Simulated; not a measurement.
**Field-gradient calculation of Fe₂O₃ (part 1 of 2)**

- system: Fe₂O₃ (R-3c, 10 atoms in the cell)
- method: DFT, PBE, plane-wave PAW, default files, scalar-relativistic, spin-polarised

The structure derives from an entry of the Crystallography Open Database. Figures and captions count atoms from 1; the log counts them from 0 in places.

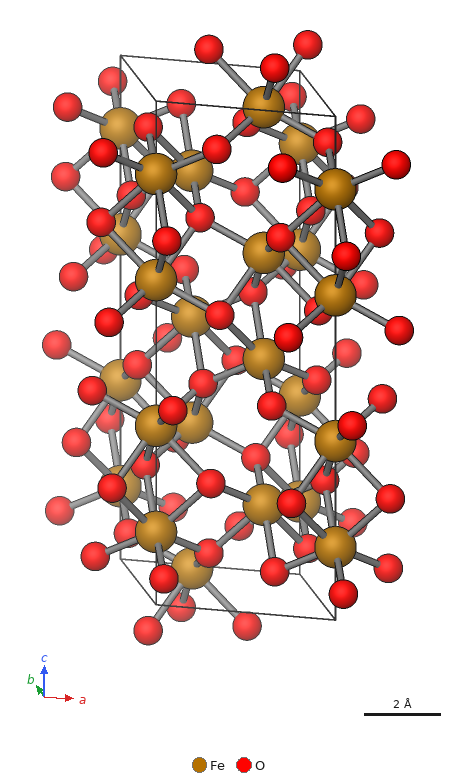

Figure 1. The structure as given in the input (ball-and-stick view of the cell 3 times as large as that of the calculation, set on its symmetry axes, seen slightly off an axis; bonded neighbours outside the cell are drawn too).

Input file:
```yaml
crystal:
  lattice:
    - [2.519, 1.4543453281, 4.5906666667]
    - [-2.519, 1.4543453281, 4.5906666667]
    - [0.0, -2.9086906562, 4.5906666667]
  atoms:
    - { symbol: Fe, position: [0.3553, 0.3553, 0.3553], spin: 5.0 }
    - { symbol: Fe, position: [0.1447, 0.1447, 0.1447], spin: 5.0 }
    - { symbol: Fe, position: [0.6447, 0.6447, 0.6447], spin: 5.0 }
    - { symbol: Fe, position: [0.8553, 0.8553, 0.8553], spin: 5.0 }
    - { symbol: O, position: [0.5559, 0.9441, 0.25] }
    - { symbol: O, position: [0.25, 0.5559, 0.9441] }
    - { symbol: O, position: [0.9441, 0.25, 0.5559] }
    - { symbol: O, position: [0.4441, 0.0559, 0.75] }
    - { symbol: O, position: [0.75, 0.4441, 0.0559] }
    - { symbol: O, position: [0.0559, 0.75, 0.4441] }
magnetization:
  spin_polarized: true
kpoints:
  mp_grid: { grid: [7, 7, 7] }
scf:
  occupations: { method: fermi_dirac, width: 0.02 }
hamiltonian:
  xc: pbe
  pseudopotentials: { kind: paw }
output:
  forces: true
  stress: true
  populations: true
  efg:
    quadrupole_moments_barn: { Fe: 0.16, O: -0.02558 }
    contact_densities: true
```

Hardware: 4 threads of Intel Xeon @ 2.50GHz (Skylake/Cascade Lake), 64 GiB of memory available, shared host.

Launched with:
```bash
dft run input.yaml --threads 4 --pin off --max-ram 8192MiB --backend cpu --events-out ev --progress --plain --runs-dir out
```

The program's output:
```
Warning: where an SCF of this run starts from atoms to list the orders of its open shells, Fe (sites 0, 1, 2, 3, from 0) starts with 4.00 μB on its 3d shell, in the place of the 5.00 μB that the deck gives it: its open shells can hold no more by Hund's first rule. To start from spheres of the given moment, type scf.initial_density.shell_occupations: []
Engine: dft, x86_64-unknown-linux-gnu
Pseudopotentials: kind: paw
Pseudopotential: Fe, paw, valence charge 16, recommended cutoff 420 eV (normal), Fe.paw
Pseudopotential: O, paw, valence charge 6, recommended cutoff 420 eV (normal), O.paw
Functional definition: PBE
  parameter kappa = 0.804
  parameter beta = 0.06672455060314922
  exchange = pbe_x(kappa = kappa, mu = beta*pi^2/3)
  correlation = pbe_c(beta = beta)
Crystal: 10 atoms, lattice volume = 100.907 Å³
Basis set: ecut = 420 eV, 1947 PW (Γ), exchange–correlation on 80×80×80 points (8 copies of the dense FFT grid, shifted against one another)
Bands: 72, of which v1, the nominal top of the filled ones, is band 50 counted from 1 (49 counted from 0)
Symmetry: 12 space group operations
Space group: R-3c (ITA 167), of the structure as read, at distance tolerance 4.7e-5 Å
Magnetic group: BNS 167.103 (UNI 1333), of the structure as read, at distance tolerance 4.7e-5 Å
k-points: 44 of 343
Non-local potential: Fe, projectors of the file, l = 0: 3, l = 1: 2, l = 2: 3, l = 3: 1
Non-local potential: O, projectors of the file, l = 0: 2, l = 1: 2, l = 2: 1
PAW form: soft (Blöchl's): semilocal exchange-correlation on the pseudo side does not see the compensation charge
PAW one-centre angular grid: Fe, 590 points (default); XC on 64 Gauss nodes
PAW one-centre angular grid: O, 110 points (default); XC on 64 Gauss nodes
Initial density: superposition of atomic densities (chi_scale 0.1, normalization cell, long waves kept (reshape's long-wave potential 0.00 eV rms))
Starting moments: Σ|m| = 20 μB on 4 of 10 sites
Initial wavefunctions: pseudopotential atomic-orbital guess
Functional: x = pbe(κ = 0.804, μ = 0.2195149727645171), c = pbe(β = 0.06672455060314922)
SCF iter   1: F=—  HF=-21322.133268 eV  |F-HF|=—  |Δ(HF+E_count)|=         —  Δρ=1.10e-1 (↑3.66e-2 ↓1.10e-1)  dr2=1.28e1  dr2_m=2.62e0  M=12.025 μB ∫|m|=12.073 μB  β_m=0.30  ethr=3.10e-3  ⟨swp⟩=5.7  Hψ=21290  notcnv=0  defer=6
Mixer restart at iter 1: flushing history
preconditioner: auto → Kerker (q_TF=auto, 2.724 Å⁻¹)  [metal: Δε(μ)=0.004 eV  Ē_g=12.628 eV  σ=0.020 eV  W_gap=0.05  n_scr=32 (ndim 8)  ℏωp=30.5 eV  f_vac=0.000  D(μ)=14.39/eV (n_scr^D=210)]
spin=Collinear: Kerker preconditioning applied to the charge; magnetization (m = ρ↑ − ρ↓) channel mixes plain (no charge-response kernel on spin).
SCF iter   2: F=—  HF=-21322.299750 eV  |F-HF|=—  |Δ(HF+E_count)|=   1.66e-1  Δρ=3.66e-2 (↑2.20e-2 ↓3.66e-2)  dr2=1.79e0  dr2_m=3.55e-1  M=13.472 μB ∫|m|=13.480 μB  β_m=0.36  ethr=3.10e-3  ⟨swp⟩=3.4  Hψ=12438  notcnv=0  defer=839
SCF iter   3: F=—  HF=-21322.443332 eV  |F-HF|=—  |Δ(HF+E_count)|=   1.44e-1  Δρ=2.01e-2 (↑1.59e-2 ↓2.01e-2)  dr2=6.46e-1  dr2_m=1.28e-1  M=13.644 μB ∫|m|=13.652 μB  β_m=0.66  ethr=1.79e-3  ⟨swp⟩=2.1  Hψ=8297  notcnv=0  defer=823
SCF iter   4: F=—  HF=-21322.511734 eV  |F-HF|=—  |Δ(HF+E_count)|=   6.84e-2  Δρ=7.33e-3 (↑4.99e-3 ↓7.33e-3)  dr2=7.09e-2  dr2_m=1.78e-2  M=13.853 μB ∫|m|=13.868 μB  β_m=0.73  ethr=6.46e-4  ⟨swp⟩=2.6  Hψ=10304  notcnv=0  defer=823
SCF iter   5: F=—  HF=-21322.530643 eV  |F-HF|=—  |Δ(HF+E_count)|=         —  Δρ=7.36e-3 (↑3.71e-3 ↓7.36e-3)  dr2=4.58e-2  dr2_m=1.91e-2  M=14.016 μB ∫|m|=14.029 μB  β_m=0.73  ethr=7.09e-5  ⟨swp⟩=2.1  Hψ=8329  notcnv=0  defer=810
Mixer restart at iter 5: flushing history
SCF iter   6: F=—  HF=-21322.532680 eV  |F-HF|=—  |Δ(HF+E_count)|=   2.04e-3  Δρ=3.52e-3 (↑3.52e-3 ↓1.80e-3)  dr2=1.08e-2  dr2_m=4.06e-3  M=14.031 μB ∫|m|=14.045 μB  β_m=0.79  ethr=4.58e-5  ⟨swp⟩=3.5  Hψ=12495  notcnv=0  defer=810
SCF iter   7: F=—  HF=-21322.534411 eV  |F-HF|=—  |Δ(HF+E_count)|=   1.73e-3  Δρ=1.43e-3 (↑9.06e-4 ↓1.43e-3)  dr2=4.53e-3  dr2_m=2.12e-4  M=14.042 μB ∫|m|=14.056 μB  β_m=0.78  ethr=1.08e-5  ⟨swp⟩=2.5  Hψ=12427  notcnv=0  defer=810
SCF iter   8: F=—  HF=-21322.534622 eV  |F-HF|=—  |Δ(HF+E_count)|=   2.11e-4  Δρ=4.93e-4 (↑4.02e-4 ↓4.93e-4)  dr2=1.37e-3  dr2_m=7.11e-6  M=14.044 μB ∫|m|=14.059 μB  β_m=0.89  ethr=4.53e-6  ⟨swp⟩=2.5  Hψ=11571  notcnv=0  defer=804
SCF iter   9: F=—  HF=-21322.534891 eV  |F-HF|=—  |Δ(HF+E_count)|=   2.69e-4  Δρ=2.72e-4 (↑1.90e-4 ↓2.72e-4)  dr2=2.19e-4  dr2_m=6.24e-6  M=14.051 μB ∫|m|=14.065 μB  β_m=0.91  ethr=1.37e-6  ⟨swp⟩=2.0  Hψ=9776  notcnv=0  defer=804
SCF iter  10: F=—  HF=-21322.534966 eV  |F-HF|=—  |Δ(HF+E_count)|=   7.52e-5  Δρ=3.09e-4 (↑1.32e-4 ↓3.09e-4)  dr2=6.53e-5  dr2_m=3.46e-5  M=14.065 μB ∫|m|=14.079 μB  β_m=0.96  ethr=2.19e-7  ⟨swp⟩=2.0  Hψ=8908  notcnv=0  defer=804
SCF iter  11: F=—  HF=-21322.534978 eV  |F-HF|=—  |Δ(HF+E_count)|=   1.16e-5  Δρ=1.10e-4 (↑7.86e-5 ↓1.10e-4)  dr2=6.99e-6  dr2_m=6.65e-6  M=14.071 μB ∫|m|=14.085 μB  β_m=0.98  ethr=6.53e-8  ⟨swp⟩=2.1  Hψ=8317  notcnv=0  defer=804
SCF iter  12: F=—  HF=-21322.534981 eV  |F-HF|=—  |Δ(HF+E_count)|=   3.39e-6  Δρ=1.90e-5 (↑7.88e-6 ↓1.90e-5)  dr2=2.05e-7  dr2_m=1.21e-7  M=14.076 μB ∫|m|=14.090 μB  β_m=0.99  ethr=6.99e-9  ⟨swp⟩=2.0  Hψ=9260  notcnv=0  defer=804
SCF iter  13: F=—  HF=-21322.534981 eV  |F-HF|=—  |Δ(HF+E_count)|=   1.82e-7  Δρ=3.66e-6 (↑2.41e-6 ↓3.66e-6)  dr2=1.66e-8  dr2_m=3.46e-9  M=14.077 μB ∫|m|=14.091 μB  β_m=0.99  ethr=2.05e-10  ⟨swp⟩=2.1  Hψ=10260  notcnv=0  defer=804
SCF iter  14: F=-21322.534981 eV  HF=-21322.534981 eV  |F-HF|=9.30e-9  |Δ(HF+E_count)|=   5.89e-9  Δρ=4.61e-6 (↑2.31e-6 ↓4.61e-6)  dr2=1.32e-8  dr2_m=8.81e-9  M=14.077 μB ∫|m|=14.092 μB  ethr=1.66e-11  ⟨swp⟩=7.9  Hψ=25981  notcnv=0
SCF 1 converged in 14 iterations: F = -21322.534981 eV  dr2 = 1.32e-8
  greatest PAW one-centre occupation: 1.002 electrons in one spin orbital (limit 2), on the Fe atom at site 3 (counted from 0), in its partial waves of l = 1
Initial density: read from a saved state, or passed on in memory by an earlier SCF of this step, an earlier step, the calling program or the single point that the run made first
Starting moments: Σ|m| = 20 μB on 4 of 10 sites; this step starts from the density that it was given
Initial wavefunctions: those read from a saved state, or passed on in memory by an earlier step or the calling program
iter 1 solved again at ethr=1.32e-11 eV; its pass at ethr=1.00e-6 eV (dr2=1.32e-8 eV) is discarded
```

Timing: the run behind this (10 atoms in its input) took 1.7 min (wall time) on 4 threads of Intel Xeon Platinum 8259CL (Skylake/Cascade Lake). The machine was shared, so the time is rough. The program was a development build.
